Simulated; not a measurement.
# Relaxation around an I vacancy in NaI

An I vacancy in NaI, a crystal with space group Fm3̄m: neutral, in a supercell of 53 atoms whose total spin moment was set to 1 μB. The atoms were relaxed with PBEsol.

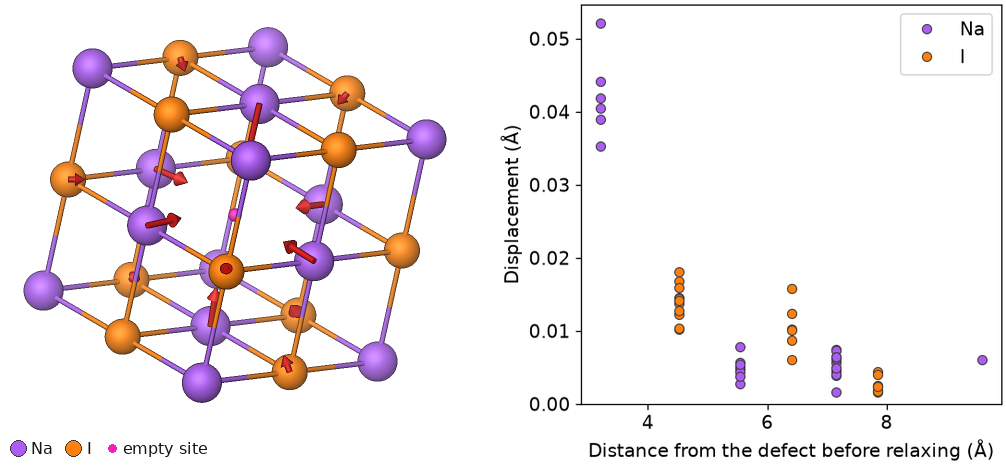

Left: the surroundings of the defect before relaxing, with arrows 29 times as long as the displacements. Right: how far each atom moves.

The nearest neighbours of the empty site are six Na. Their distance from it shrinks from 3.20 to 3.16 Å on average. The largest displacement is 0.05 Å; beyond 6.8 Å, half the shortest distance between a defect and its periodic image, no atom moves by more than 0.01 Å.

The run (relaxation of atoms, PBEsol, spin-polarised, Na27I26, 53 atoms, k-mesh 1×1×1, cutoff 420 eV) took 4.3 min on 4 threads of Arm Neoverse V1, shared host.
